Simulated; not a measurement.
```yaml
crystal:
  lattice:
    - [4.07957, 0.00000, 0.00000]
    - [-2.03978, 3.53301, 0.00000]
    - [0.00000, 0.00000, 6.68999]
  atoms:
    - { symbol: Sr, position: [0.33333, 0.66667, 0.25000] }
    - { symbol: Sr, position: [0.66667, 0.33333, 0.75000] }
```

Space group P6₃/mmc.

Theory: DFT PBEsol, scalar-relativistic, plane waves, PAW.

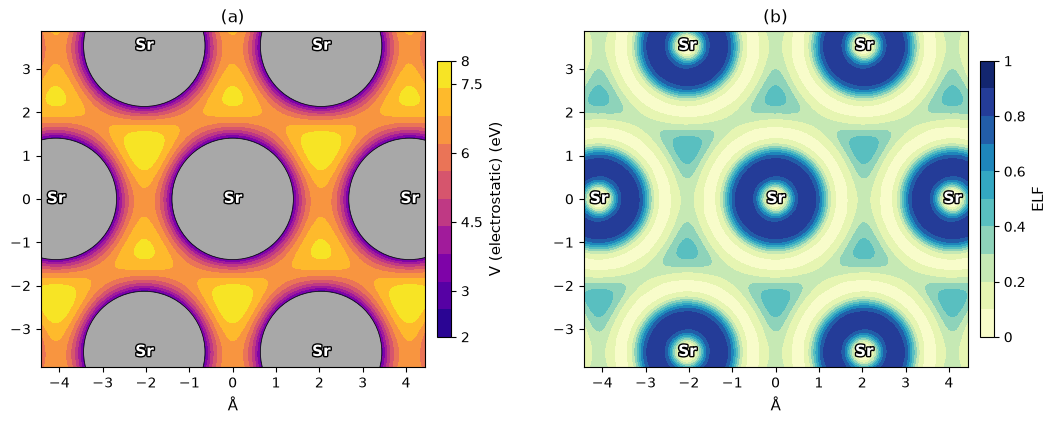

Sr. (a) electrostatic potential energy of an electron; (b) ELF on the (001) plane of the conventional cell. Grey discs cover the atomic cores in the potential map.

Interpret the plot.

Answer.
- The plane passes through Sr nuclei.
- Sr–Sr (4.08 Å): the ELF is about 0.25 at the midpoint (no shared electron pair shows on this line).
- The features right at Sr lie inside the PAW spheres, where the map follows smoothed inner orbitals and isn't to be read closely.
- Outside the cores the potential energy rises away from the atoms and is highest about 2.3 Å from the nearest atoms; its zero is arbitrary.

Metal or insulator at this level of theory?

Answer. It is gapless in this calculation (a metal or semimetal).

Timing: the PBEsol single point behind this (2 atoms in its input) took 21 s of wall time on one thread of Arm Neoverse N1, with a peak memory of 0.41 GiB. Command: `dft run input.yaml --threads 1 --pin off --max-ram 2048MiB --backend cpu --events-out ev --progress --plain --runs-dir out`. The host was shared with other jobs. The program was a development build.
